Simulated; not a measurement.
**Cyclo-(PH)3 (P3H3): trial inputs and their diagnosis**

Aim: try 2 inputs for cyclo-(PH)3 (P3H3) as typed, read how each ends, and find what has to change.

Program: an electronic-structure code, Gaussian basis. Level of theory: the settings change from run to run. These are calculated values, not measurements.

## Step 1: The geometry

The structure was relaxed beforehand with PBE0-D4 in a triple-zeta def2 set.

6 atoms, charge 0, spin multiplicity 1.

Atoms are counted from 1 here; the program's logs count them from 0.

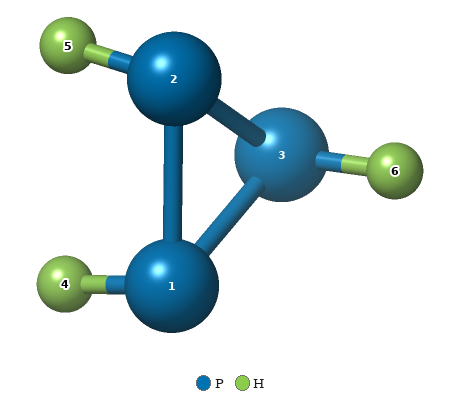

The geometry (phosphorus blue, hydrogen green); atoms are numbered from 1 in the order of the file.

As a file:

```
atom    x (Å)    y (Å)    z (Å)
  P1   1.0981  -0.4345   0.5652
  P2  -0.1497   1.3000  -0.0382
  P3  -0.4507  -0.6659  -0.9824
  H4   0.2450  -0.9081   1.5984
  H5  -1.1954   1.0941   0.9018
  H6   0.4528  -0.3856  -2.0448
```

## Step 2: Try 1

File in.yaml:

```yaml
crystal:
  periodic: [false, false, false]
  atoms:
    - {symbol: P, position_ang: [1.098082, -0.434487, 0.565189]}
    - {symbol: P, position_ang: [-0.149704, 1.300049, -0.038218]}
    - {symbol: P, position_ang: [-0.450665, -0.665940, -0.982360]}
    - {symbol: H, position_ang: [0.244956, -0.908139, 1.598384]}
    - {symbol: H, position_ang: [-1.195442, 1.094144, 0.901834]}
    - {symbol: H, position_ang: [0.452783, -0.385637, -2.044839]}
basis:
  gaussian: {orbitals: pcseg-2}
magnetization: {spin_polarized: true, initial_magnetization: 2}
hamiltonian: {xc: {name: HF}}
correlation: {method: mp2, frozen_orbitals: {P: 9}}
scf: {lower_state_search: full}
```

The run is started by

```sh
dft run in.yaml --threads 2 --pin off --events-out ev --progress --plain --max-ram 4352MiB
```

Standard output:

```text
Functional definition: HF
  name "HF"
  cite "Fock, Z. Phys. 61, 126 (1930) doi:10.1007/BF01340294"
  parent pbe
  exchange = exact_x
  correlation = 0
Error: "frozen_orbitals" has no count for H
```

It took 0.05 s on 2 threads of Arm Neoverse V2, shared host.

Diagnosis: The program refused the input. Frozen orbitals are typed for one element alone, and the program wants a count for each. It also asks for charge 0 and multiplicity 3, another species or state than the molecule above. Cure: leave frozen_orbitals out, or give every element a count that its core really has, and set charge and spin to those of the species named.

## Step 3: Try 2

File in.yaml:

```yaml
crystal:
  periodic: [false, false, false]
  atoms:
    - {symbol: P, position_ang: [1.098082, -0.434487, 0.565189]}
    - {symbol: P, position_ang: [-0.149704, 1.300049, -0.038218]}
    - {symbol: P, position_ang: [-0.450665, -0.665940, -0.982360]}
    - {symbol: H, position_ang: [0.244956, -0.908139, 1.598384]}
    - {symbol: H, position_ang: [-1.195442, 1.094144, 0.901834]}
    - {symbol: H, position_ang: [0.452783, -0.385637, -2.044839]}
basis:
  gaussian: {orbitals: aug-cc-pVDZ}
magnetization: {spin_polarized: true, initial_magnetization: 1}
hamiltonian: {xc: {name: r2SCANh}, dispersion: d4}
scf: {lower_state_search: full}
output: {forces: true}
```

Same command.

Standard output:

```text
Error: a molecule whose nuclei and cores have a total charge of 48 cannot have a net charge of 0 together with 1 unpaired electrons
```

Wall time 0.05 s (2 threads of Arm Neoverse V2, shared host).

What is wrong: The program refused the input. The number of unpaired electrons doesn't fit the electron count. To mend it, make charge and initial_magnetization agree: an even electron count takes an even number of unpaired electrons.

## Step 4: How the tries ended

```
try                level    ended                                                                                    cause    time
  1          MP2/pcseg-2  refused  frozen orbitals are typed for one element alone, and the program wants a count for each  0.05 s
  2  r2SCANh/aug-cc-pVDZ  refused                          the number of unpaired electrons doesn't fit the electron count  0.05 s
```

In words: 2 refused. A refusal costs next to no computing time.
